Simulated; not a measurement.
# Single-point calculation of AlPt

- system: AlPt (2 atoms in the cell)
- method: DFT, LDA, plane waves, PAW, no spin polarisation

The structure derives from a Materials Project entry. Figures and captions count atoms from 1; the log counts them from 0 in places.

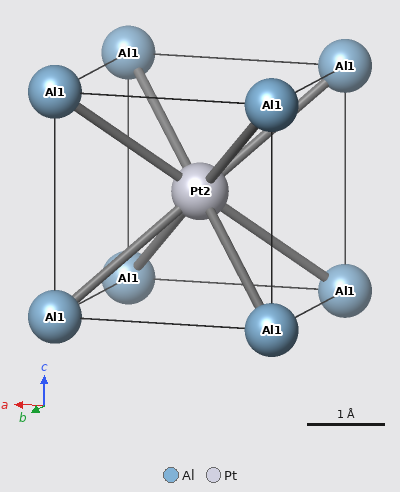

Fig. 1: The structure (ball-and-stick view of the cell of the calculation, seen at an oblique angle; atoms are numbered from 1 in the order of the input). Near neighbours in the crystal (not all of them lie inside the picture): Al has 8 Pt at 2.60 Å; Pt has 8 Al at 2.60 Å.

## The input
```yaml
crystal:
  lattice:
    - [3.0034999605, 0.0, 0.0]
    - [0.0, 3.0034999605, 0.0]
    - [0.0, 0.0, 3.0034999605]
  atoms:
    - { symbol: Al, position: [0.0, 0.0, 0.0] }
    - { symbol: Pt, position: [0.5, 0.5, 0.5] }
basis:
  ecutwfc: 500
kpoints:
  mp_grid: { grid: [14, 14, 14] }
hamiltonian:
  xc: lda
scf:
  occupations: { method: gaussian, width: 0.1 }
output:
  forces: true
  eigenvalues: true
  stress: true
accuracy: high
```

Run as:
```bash
dft run input.yaml --threads 1 --pin off --max-ram 2560MiB --backend cpu --events-out ev --progress --plain --runs-dir out
```

## Output
```
Engine: dft, aarch64-unknown-linux-gnu
Pseudopotentials: kind: paw
Pseudopotential: Al, paw, valence charge 3, recommended cutoff 420 eV (normal), Al.paw
Pseudopotential: Pt, paw, valence charge 18, recommended cutoff 420 eV (normal), Pt.paw
Functional definition: SPW92
  exchange = slater_x
  correlation = pw_c
Crystal: 2 atoms, lattice volume = 27.095 Å³
Basis set: ecut = 500 eV, 691 PW (Γ)
Bands: 15, of which v1, the nominal top of the filled ones, is band 11 counted from 1 (10 counted from 0)
Symmetry: 48 space group operations
Space group: Pm-3m (ITA 221), of the structure as read, at distance tolerance 3.0e-5 Å
k-points: 120 of 2744
Non-local potential: Al, projectors of the file, l = 0: 2, l = 1: 2, l = 2: 1
Non-local potential: Pt, projectors of the file, l = 0: 3, l = 1: 2, l = 2: 2, l = 3: 1
PAW form: soft (Blöchl's): semilocal exchange-correlation on the pseudo side does not see the compensation charge
PAW frozen core: Al, regenerated for the run's functional, and the local potential with it (the file was generated under x = pbe(κ = 0.804, μ = 0.2195149727645171), c = pbe(β = 0.06672455060314922))
PAW frozen core: Pt, regenerated for the run's functional, and the local potential with it (the file was generated under x = pbe(κ = 0.804, μ = 0.2195149727645171), c = pbe(β = 0.06672455060314922))
PAW one-centre angular grid: Al, 110 points (default); XC on 64 Gauss nodes
PAW one-centre angular grid: Pt, 590 points (default); XC on 64 Gauss nodes
Initial density: superposition of atomic densities (neutral atoms: chi_scale 0, normalization atom), corrected by the library's trained network
Initial wavefunctions: pseudopotential atomic-orbital guess
Functional: x = slater, c = lda
SCF iter   1: F=—  HF=-12759.747900 eV  |F-HF|=—  |Δ(HF+E_count)|=         —  Δρ=3.94e-3  dr2=1.49e-3  ethr=1.77e-3  ⟨swp⟩=5.1  Hψ=9036  notcnv=0
preconditioner: auto → none  [metal: Δε(μ)=0.061 eV  Ē_g=11.014 eV  σ=0.100 eV  W_gap=0.33  n_scr=6 (ndim 8)  ℏωp=25.7 eV  f_vac=0.000  D(μ)=0.87/eV (n_scr^D=6)  sad-step TF]
SCF iter   2: F=—  HF=-12759.748682 eV  |F-HF|=—  |Δ(HF+E_count)|=   7.82e-4  Δρ=2.34e-3  dr2=7.28e-4  ethr=7.08e-6  ⟨swp⟩=2.1  Hψ=3390  notcnv=0
SCF iter   3: F=—  HF=-12759.748600 eV  |F-HF|=—  |Δ(HF+E_count)|=   8.15e-5  Δρ=3.63e-4  dr2=1.90e-5  ethr=3.47e-6  ⟨swp⟩=2.1  Hψ=2982  notcnv=0
SCF iter   4: F=—  HF=-12759.748594 eV  |F-HF|=—  |Δ(HF+E_count)|=   6.43e-6  Δρ=8.29e-5  dr2=2.22e-6  ethr=9.03e-8  ⟨swp⟩=2.0  Hψ=3008  notcnv=0
SCF iter   5: F=—  HF=-12759.748593 eV  |F-HF|=—  |Δ(HF+E_count)|=   4.31e-7  Δρ=3.67e-5  dr2=4.21e-7  ethr=1.05e-8  ⟨swp⟩=1.1  Hψ=1772  notcnv=0
iter 6 met the thresholds in force, and the SCF goes on for the forces or the stress (scf.convergence.dr2_threshold)
SCF iter   6: F=-12759.748593 eV  HF=-12759.748593 eV  |F-HF|=1.92e-8  |Δ(HF+E_count)|=   1.06e-7  Δρ=9.82e-6  dr2=2.16e-8  ethr=4.76e-10  ⟨swp⟩=5.0  Hψ=6613  notcnv=0
SCF iter   7: F=—  HF=-12759.748593 eV  |F-HF|=—  |Δ(HF+E_count)|=   6.05e-9  Δρ=7.69e-7  dr2=1.56e-10  ethr=1.03e-10  ⟨swp⟩=2.4  Hψ=2667  notcnv=0
SCF iter   8: F=-12759.748593 eV  HF=-12759.748593 eV  |F-HF|=9.09e-12  |Δ(HF+E_count)|=  4.18e-11  Δρ=6.55e-8  dr2=7.51e-13  ethr=1.00e-12  ⟨swp⟩=5.1  Hψ=6867  notcnv=0
SCF 1 converged in 8 iterations: F = -12759.748593 eV  dr2 = 7.51e-13
  greatest PAW one-centre occupation: 1.000 electrons in one spin orbital (limit 2), on the Pt atom at site 1 (counted from 0), in its partial waves of l = 0
```

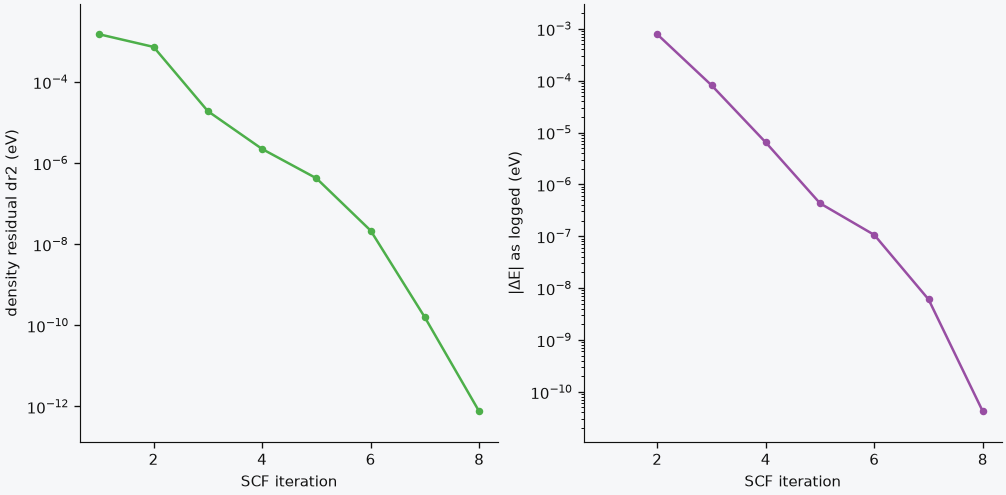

Fig. 2: Convergence of the self-consistent field: density residual dr2 and size of the energy change against the SCF iteration. The residual falls at every step.

```
SCF converged after 8 iterations
Free energy (F): -12759.748593 eV
Harris-Foulkes:  -12759.748593 eV  (|F-HF|=9.09e-12)
Internal energy: -12759.744231 eV  (E = F + TS)
E sigma→0 (E₀):  -12759.746412 eV
Entropy (-TS):   -0.004362 eV (-2.181 meV/atom)
Fermi energy:    18.564481 eV
--- Per-component energies (eV) ---
  E_band       = -193.931942
  E_kinetic    = 669.816880
  E_local      = -2055.053948  (includes V_loc(G=0)·N_el)
  E_nonlocal   = 216.713938
  E_hartree    = 805.840098
  E_xc         = -303.458835
  E_vxc        = -336.913539  (∫ρ·V_xc dr)
  E_paw        = -9621.637627  (= ΣΔE_a)
  E_vpaw       = -300.175574  (= ΣTr[D̂ρ^β])
  E_aug_tail   = 0.000149  (compensation charges beyond the density's cutoff)
  E_ewald      = -2472.484472
  E_core_change = 0.519586  (= ΣΔE_core)
  E_smearing   = -0.004362  (= −TS)
  E_closure    = -0.000000  (closes the sum)
  Σ components = -12759.748593   (vs F -12759.748593, Δ=0.00e0)
--- Forces (eV/Å), atoms counted from 1 ---
  atom   1  Al    -0.00000000     0.00000000     0.00000000
  atom   2  Pt     0.00000000     0.00000000     0.00000000
  max |Σ_I F_I| component: 8.43e-30 eV/Å
--- Stress (GPa, compression-positive) ---
        7.953550      -0.000000       0.000000
       -0.000000       7.953550       0.000000
       -0.000000       0.000000       7.953550
  P = ⅓ Tr σ = 7.9535 GPa (79.535 kbar)
--- Band table (eV; the first three rows and the last of 120) ---
  k-point 0: bands = ["-80.7204", "-34.8471", "-34.8471", "-34.8471", "6.1779", "12.2651", "12.2651", "15.6725", "15.6725", "15.6725", "22.5197", "22.5197", "22.5197", "27.8937", "27.8937"]
  k-point 1: bands = ["-80.7202", "-34.8525", "-34.8466", "-34.8466", "6.2786", "12.2946", "12.3070", "15.5661", "15.5661", "15.6836", "21.9504", "22.7058", "22.7058", "27.6745", "28.2002"]
  k-point 2: bands = ["-80.7197", "-34.8678", "-34.8454", "-34.8454", "6.5762", "12.3788", "12.4100", "15.2900", "15.2900", "15.7149", "20.7538", "23.2203", "23.2203", "27.1063", "28.5232"]
  k-point 119: bands = ["-80.7102", "-34.9346", "-34.9346", "-34.9346", "11.4340", "11.4340", "11.4340", "17.1681", "17.1681", "19.3756", "20.2224", "20.2224", "20.2224", "23.9046", "25.1352"]
```

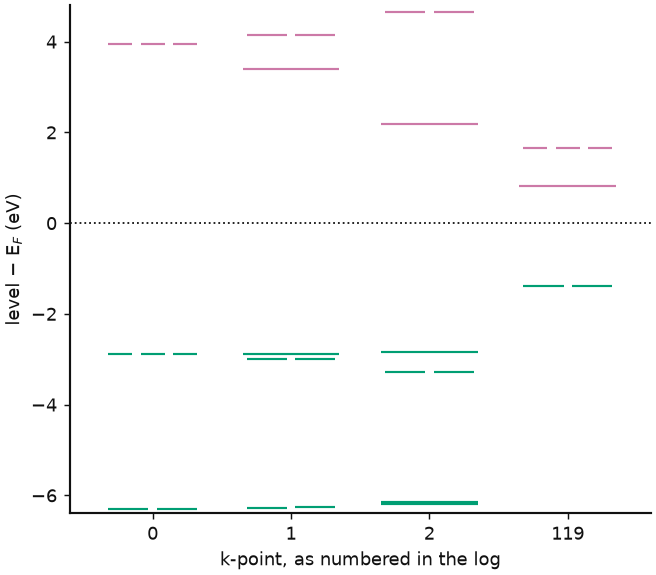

Fig. 3: Kohn–Sham levels near the Fermi level (dotted) at the few k-points that the log prints; levels within 0.02 eV of each other stand side by side. The system is metallic on the full mesh.

## Key numbers

| quantity | value |
| --- | --- |
| outcome | converged |
| space group (tolerance 0.01 Å) | Pm-3m (221) |
| electrons treated | 21 |
| free energy | −12759.7486 eV |
| Fermi energy | 18.564 eV |
| gap on the k-point mesh | none (metallic) |
| pressure | 7.95 GPa |
| largest force (length of the vector) | under 0.001 eV/Å |
| hardware | 1 thread of Arm Neoverse V1, 24 GiB of memory available, shared host |
| wall time | 3.9 s |
| peak memory | 0.32 GiB |

## Notes

Settings chosen away from the usual ones: hamiltonian.xc set to lda (from r2scan); accuracy set to high. Spin–orbit coupling is left out, which matters for Pt. The cell is under a pressure of 8.0 GPa at this level, so it is not at its equilibrium volume.
